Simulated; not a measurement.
# ZnS (F-43m): La_Zn, q = 0, part 2 of 2

Wanted: the geometry of La_Zn at charge 0 in ZnS (F-43m), and the states that it brings. We take a cell of 54 host atoms with 1 Zn taken out and 1 La put in.

Plane-wave PAW DFT, r2SCAN; relaxation and single points of a defect supercell.

So far: The starting structure; Relaxing the atoms, r2SCAN.

## Step 2: Relaxing the atoms, r2SCAN (continued)

Level of this step: plane-wave PAW DFT, r2SCAN; relaxation of all atoms of a defect supercell; PAW set soft_1.

Step by step:

```csv
step,energy less that of the first step (eV),largest force component (eV/Å)
1,0.0000,4.6483
2,-3.3112,1.8425
3,-4.6120,0.1556
4,-4.6511,0.0993
5,-4.6626,0.0710
6,-4.6712,0.0393
7,-4.6732,0.0353
8,-4.6743,0.0176
```

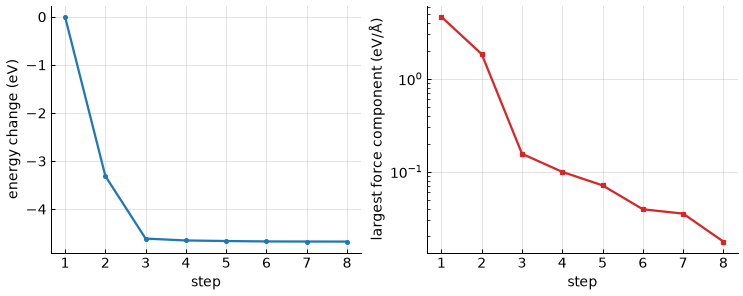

Energy and largest force along the relaxation.

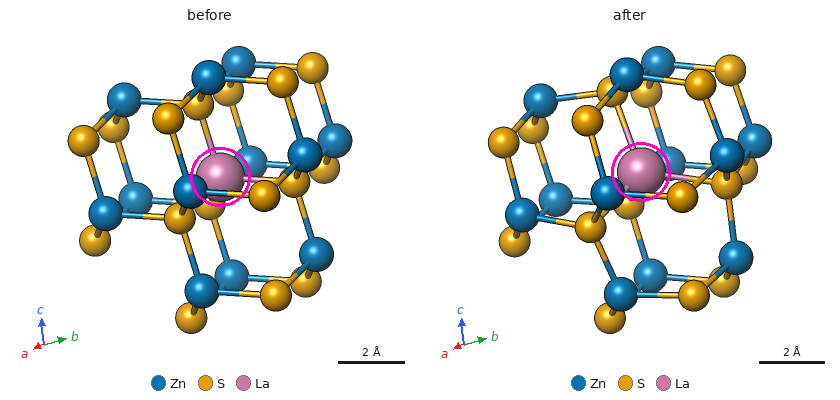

Before and after: the atoms that start within 5 Å of the centre. La47, which moves most, is ringed if it is among them.

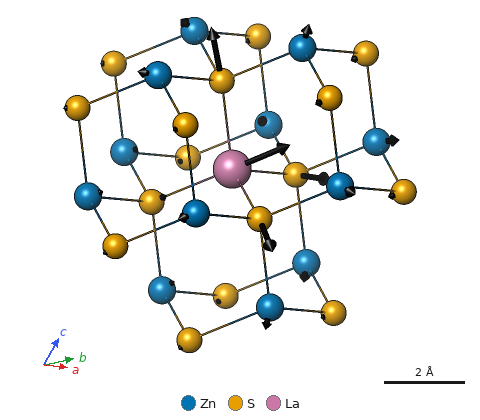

Displacements in the relaxation from the typed sites near the centre, exaggerated, the mean shift taken out; the longest in the cell stands for 0.52 Å.

The atoms that moved most (Å, from the sites as typed, ahead of the random displacement, the mean shift of all atoms taken out):

```csv
atom,dx,dy,dz,length
La47,0.301,0.307,0.296,0.522
S24,0.256,0.255,-0.300,0.469
S40,-0.298,0.252,0.252,0.465
S28,0.248,-0.295,0.248,0.458
Zn43,0.107,0.106,-0.037,0.155
Zn11,-0.038,0.103,0.106,0.152
Zn53,0.102,-0.038,0.103,0.150
Zn37,-0.060,0.041,-0.098,0.122
```

The largest force component ends at 0.0176 eV/Å, within the tolerance of 0.02 eV/Å. The energy fell by 4.67 eV, counted from the randomly displaced start.

Neighbours of La47 at the end:

```csv
atom,distance (Å)
S24,2.675
S40,2.676
S28,2.676
S22,2.786
Zn43,3.548
Zn11,3.549
Zn53,3.551
Zn37,3.947
Zn5,3.949
Zn25,3.950
Zn9,3.955
S42,3.956
Zn35,3.957
Zn51,3.958
S30,3.961
S46,3.965
```

## Step 3: Single point

Defect states can disperse in a cell of this size, so the energy is taken again at a 2×2×2 shifted mesh, on the relaxed structure. This run also reports how far each state near the gap is spread, and the spin density at the nuclei.

The sampling is now a 2×2×2 shifted mesh.

File q0_M1.point/input.yaml:

```yaml
crystal:
  checkpoint: "../q0_M1.relax.run"
  host: checkpoint
basis:
  ecutwfc: 500
  xc_grid: 2
hamiltonian:
  xc: r2scan
  pseudopotentials: { kind: paw, paw: { folder: soft_1 } }
kpoints:
  mp_grid: { grid: [2, 2, 2], shift: [0.5, 0.5, 0.5] }
magnetization:
  spin_polarized: true
  initial_magnetization: 1
  spin_locking: { lock_magnetization: hard }
scf:
  occupations: { method: fermi_dirac, width: 0.01 }
  max_iter: 100
output:
  forces: true
  eigenvalues: true
  charged_corrections:
    epsilon: 6.09
    static_epsilon: 9.21
    defect_position: [0.666667, 0.333333, 0.666667]
  eigenstates: { localisation: true }
  populations: true
  efg: {}
checkpoint:
  read: "../q0_M1.relax.run"
  write: "../q0_M1.point.run"
  compress: false
  write_wavefunctions: false
  write_every: 100000
```

The run is started by

```bash
dft run input.yaml --threads 8 --pin off --max-ram 15073MiB --backend cpu --events-out ev --progress --plain --runs-dir out
```

Numbers of over 12 decimals in the logs are rounded to 6 here.

What it wrote:

```text
[...]
crystal.checkpoint: the structure is that of <dir>, a `relax` run, at its step 8: its result, under r2scan at a charge of 0 e; 54 atoms read, 0 with a starting moment; crystal.structure_sha256 for this input is
La: projections on atomic orbitals take those of the free atom [Kr 4d10] 4f0 5s2 5p6 5d1 6s2, of charge +0.00 (hamiltonian.pseudopotentials.projection_atoms); the dataset's partial waves leave at most 1.9e-5 of an orbital's norm unspanned inside its sphere
La: output.efg is read without spin–orbit coupling, which moves field gradients at and beside such atoms by some per cent and up to a factor of two; PAW files take it under magnetization.noncollinear and magnetization.spin_orbit
[...]
Crystal: 54 atoms, lattice volume = 1057.178 Å³
Basis set: ecut = 500 eV, 26813 PW (Γ), exchange–correlation on 180×180×180 points (8 copies of the dense FFT grid, shifted against one another)
Bands: 297, of which v1, the nominal top of the filled ones, is band 243 counted from 1 (242 counted from 0)
Symmetry: 1 space group operations
[...]
k-points: 4 of 8 (time reversal used)
[...]
Stability of the state it starts from, as read at its close in the collinear treatment: not read, because the mixer in use, unlike msr1, does not test its closes by its own steps (another_mixer); its run was given moments
Starting moments: Σ|m| = 1 μB on 54 of 54 sites; this step starts from the density that it was given
[...]
SCF iter  15: F=-117241.821981 eV  HF=-117241.821981 eV  |F-HF|=4.95e-10  |Δ(HF+E_count)|=   2.79e-9  Δρ=4.21e-7 (↑4.21e-7 ↓3.98e-7)  dr2=6.37e-9  dr2_τ=4.98e-11  dr2_m=8.59e-11  M=1.000 μB ∫|m|=1.021 μB  ethr=2.63e-12  ⟨swp⟩=3.0  Hψ=5333  notcnv=0
SCF 1 converged in 15 iterations: F = -117241.821981 eV  dr2 = 6.37e-9
[...]
this state was not tested for a lower state beside it, because the mixer in use, unlike msr1, does not test its closes by its own steps (another_mixer; see scf.mixing.algorithm and scf.lower_state_search)
SCF converged after 15 iterations
Magnetization: 1.0000 μB (243.0000 up, 242.0000 down)
Absolute magnetization: 1.0305 μB (∫|ρ↑−ρ↓|, with the PAW one-centre terms)
[...]
Per-site moments (μB) at R_I (Å): [(0.00380247, 0.961356), (0.00207625, 0.947006), (0.00221085, 0.959278), [... 51 left out ...]
Free energy (F): -117241.821981 eV
[...]
Internal energy: -117241.821892 eV  (E = F + TS)
E sigma→0 (E₀):  -117241.821936 eV
Entropy (-TS):   -0.000089 eV (-0.002 meV/atom)
Fermi energy:    9.185721 (↑ 9.454914, ↓ 7.395628) eV
[...]
--- Forces (eV/Å), atoms counted from 1 ---
  atom   1  Zn     0.02269085     0.01448106     0.02435700
  atom   2  S     -0.04086472     0.04227257    -0.03129440
  [... 19 atoms left out ...]
  atom  22  S     -0.19503702    -0.20034025    -0.19154918
  [... 1 atom left out ...]
  atom  24  S      0.08098550     0.08318399    -0.08453854
  [... 3 atoms left out ...]
  atom  28  S      0.08366361    -0.09333987     0.08464092
  atom  29  Zn    -0.01942426     0.09272692     0.09642326
  [... 5 atoms left out ...]
  atom  35  Zn    -0.02404831     0.07649001     0.02700615
  [... 4 atoms left out ...]
  atom  40  S     -0.08236052     0.07895878     0.08385191
  atom  41  Zn     0.09721964    -0.01514651     0.09835174
  [... 3 atoms left out ...]
  atom  45  Zn     0.09317078     0.09155691    -0.02048397
  [... 1 atom left out ...]
  atom  47  La    -0.02232980    -0.00163585    -0.03072565
  [... 3 atoms left out ...]
  atom  51  Zn     0.02736144     0.07792885    -0.01494599
  [... 3 atoms left out ...]
  max |Σ_I F_I| component: 1.14e-3 eV/Å
--- PAW observables at the nuclei: V_zz in 10²¹ V/m², potentials from the cell's mean, atoms counted from 1 ---
  [... 42 lines on atoms farther from the defect left out ...]
  atom  22  S  V_zz =    -5.306902   η = 0.0009   by run symmetry: allowed
            electrostatic potential = -1633.397717 V   contact ρ = 19866.176379 e/Å³   contact ρ_s (e/Å³): all electrons +0.635559, valence +0.624898
  [... 2 lines on atoms farther from the defect left out ...]
  atom  24  S  V_zz =    -9.267495   η = 0.1508   by run symmetry: allowed
[...]
atom  28  S  V_zz =    -9.187707   η = 0.1486   by run symmetry: allowed
[...]
atom  29  Zn V_zz =    -0.422020   η = 0.6844   by run symmetry: allowed
[...]
atom  35  Zn V_zz =    -2.005097   η = 0.8720   by run symmetry: allowed
[...]
atom  40  S  V_zz =    -9.238340   η = 0.1504   by run symmetry: allowed
[...]
atom  41  Zn V_zz =    -0.434301   η = 0.7042   by run symmetry: allowed
[...]
atom  45  Zn V_zz =    -0.405745   η = 0.6496   by run symmetry: allowed
[...]
atom  47  La V_zz =   +11.333663   η = 0.0170   by run symmetry: allowed
[...]
atom  51  Zn V_zz =    -2.002096   η = 0.8606   by run symmetry: allowed
[...]
--- Band table (eV; the first three rows and the last of 8) ---
[...]
[... further k-points left out ...]
--- Löwdin populations: 54 sites ---
  site symbol       q [e]    m [muB]
     0     Zn     10.6819     0.0096
     1      S      7.1237     0.0025
  [... 19 atoms left out ...]
    21      S      6.9214     0.0128
  [... 1 atom left out ...]
    23      S      6.8815     0.0054
  [... 3 atoms left out ...]
    27      S      6.8827     0.0060
    28     Zn     10.6719     0.0054
  [... 5 atoms left out ...]
    34     Zn     10.6700     0.0078
  [... 4 atoms left out ...]
    39      S      6.8820     0.0056
    40     Zn     10.6719     0.0053
  [... 3 atoms left out ...]
    44     Zn     10.6720     0.0055
  [... 1 atom left out ...]
    46     La     10.7244     0.3382
  [... 3 atoms left out ...]
    50     Zn     10.6699     0.0077
  [... 3 atoms left out ...]
  spilling = 0.010815 (of n_electrons = 485.000000)
```

Run time: 4 min. Hardware: 8 threads of Arm Neoverse V2, shared host; peak memory 13 GiB; 28 min of CPU time.

Reading the cycles: dr2 is the Hartree energy of the density residual (eV), the measure of convergence; HF is the Harris–Foulkes estimate of the energy, which meets the free energy F at convergence.

Under r2SCAN at a 2×2×2 shifted mesh the largest force component on this structure is 0.20 eV/Å, so it isn't at rest in these settings.

States next to the filling edge at the first k-point, on the run's own zero (eigenstates.tsv). The participation number counts the atoms that a state is spread over, of 54; bands count from 0.

```csv
spin,band,energy (eV),occupation,participation,largest share on,share
down,236,5.287,1.00,26.8,S16,0.07
down,237,5.309,1.00,44.1,S22,0.04
down,238,5.457,1.00,27.7,S28,0.11
down,239,5.462,1.00,26.9,S24,0.10
down,240,5.794,1.00,41.0,S16,0.04
down,241,5.796,1.00,40.9,S2,0.04
down,242,8.989,0.00,48.9,La47,0.05
down,243,9.633,0.00,18.7,La47,0.19
down,244,9.677,0.00,6.5,La47,0.37
down,245,9.678,0.00,6.5,La47,0.37
down,246,9.766,0.00,29.2,La47,0.13
up,237,5.294,1.00,44.2,S14,0.04
up,238,5.444,1.00,28.7,S28,0.10
up,239,5.449,1.00,27.9,S24,0.10
up,240,5.784,1.00,41.1,S16,0.04
up,241,5.785,1.00,41.0,S2,0.04
up,242,8.917,1.00,42.4,La47,0.08
up,243,9.552,0.00,14.2,La47,0.23
up,244,9.578,0.00,5.7,La47,0.40
up,245,9.584,0.00,5.8,La47,0.40
up,246,9.669,0.00,13.1,La47,0.25
up,247,9.792,0.00,32.9,La47,0.11
```

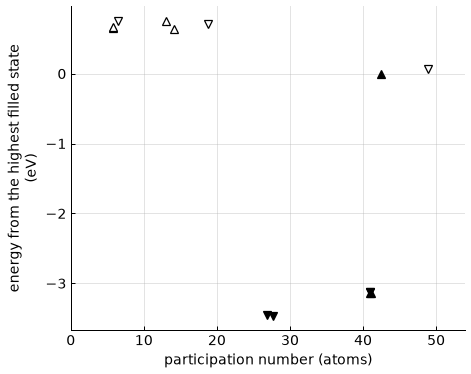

States next to the filling edge at the first k-point: energy against spread. Filled marks are occupied, open marks empty; triangles up and down are the spins.

Löwdin populations of the atoms near the centre, and their excess over far atoms of the same element, which can also hold differences between inequivalent host sites (the log counts sites from 0):

```csv
atom,distance from the centre (Å),electrons,excess
La47,0.52,10.724,-
S22,2.26,6.921,-0.207
S28,2.79,6.883,-0.245
S24,2.80,6.881,-0.246
S40,2.80,6.882,-0.246
Zn29,3.76,10.672,-0.009
Zn45,3.76,10.672,-0.009
Zn41,3.77,10.672,-0.009
```

The largest moments in the atoms' spheres: La47 0.12, S46 0.01, S30 0.01, S42 0.01, S22 0.01, Zn13 0.01 μB.

Isotropic hyperfine couplings from the contact spin densities (Fermi contact term with core polarisation, no dipolar part), the largest:

```csv
atom,isotope,distance from the centre (Å),contact spin density (e/Å³),A (MHz)
La47,139La,0.52,1.31,123.9
Zn13,67Zn,6.60,1.31,54.4
S46,33S,4.41,1.07,54.3
S30,33S,4.40,1.05,53.4
S42,33S,4.41,1.03,52.2
Zn17,67Zn,6.54,0.953,39.6
Zn49,67Zn,6.54,0.943,39.1
Zn7,67Zn,6.54,0.928,38.5
S54,33S,4.47,0.709,36.1
S12,33S,4.46,0.690,35.1
```

From the caveats of place-levels on the r2SCAN run of this state at a 2×2×2 shifted mesh, each cut to its opening words:

- charge 0 (1 μB): a band-filling correction moves a carrier to the host's band edge, which changes its energy by -0.446 eV
- charge 0 (1 μB): its alignment with the host at atomic sites is doubtful: the mean over the far sites moves by +0.0828 eV from their farther parts to their nearer, more than [...]
- charge 0 (1 μB): its moments are held at its close (magnetization.spin_locking), by a field of 0.197 eV a Bohr magneton, and its energy and levels are of the state that this [...]
- charge 0 (1 μB): flagged: stability check not made

## Step 4: Summary of results

| Item | Value |
| --- | --- |
| charge | 0 |
| total moment | 1.00 μB, locked in the input |
| energy gained in the first finished relaxation of this state as set up | 4.67 eV, from the randomly displaced start |
| largest displacement from the ideal sites | 0.52 Å |
| neighbours of La47 | S 2.67, S 2.68, S 2.68, S 2.79, Zn 3.55, Zn 3.55, Zn 3.55 Å |
| move of La47 off its site | 0.52 Å |
| states at the filling edge | highest filled above lowest empty |

What this shows: At charge 0 the cell relaxes by 4.67 eV from its start (a figure that depends in part on that start) in its first finished relaxation; after the last one (r2SCAN) atoms stand up to 0.52 Å from the ideal sites. place-levels (r2SCAN) holds charge 0 at 1 μB, and puts (+1/0) at 2.70 eV (with band filling) and (0/−1) at 2.70 eV (with band filling) above the valence top, with a gap of 2.70 eV. The energy fell by 4.674 eV from the randomly displaced start; against the sites as typed, La47 ends farthest off, by 0.52 Å, once the mean shift is taken out. Under r2SCAN at a 2×2×2 shifted mesh, the highest filled level lies above the lowest empty one, over k-points or spin channels, under a smearing of 0.01 eV. Under r2SCAN at a 2×2×2 shifted mesh, the place-levels run that reads this state adds a band-filling term of -0.45 eV, which it does where it finds carriers beyond a band edge of the host. Under r2SCAN the spin or a carrier reads as spread out; as far as it is, those hyperfine couplings shrink as the cell grows and aren't those of a centre alone. Keep in mind: r2SCAN makes the gap too small and tends to spread out bound carriers; spin–orbit coupling, which can matter with heavy atoms, is left out; force components of up to 0.20 eV/Å remain in a run at the final settings.

[Logs are printed without paths, hosts, clocks, repeated set-up lines and the standing remarks that a program may print on its own settings, such as how far it seeks lower states.]

[Hosts, paths, dates, database ids (printed as entryN), source tags and the programs' standing remarks are cut or masked in the printed files.]

[A defect's name tells the site on which it was built; relaxed atoms can leave that site.]

[For some hosts the program warned that the k-mesh of the response run may be too coarse for force constants and the static dielectric constant; such warnings are not shown here.]
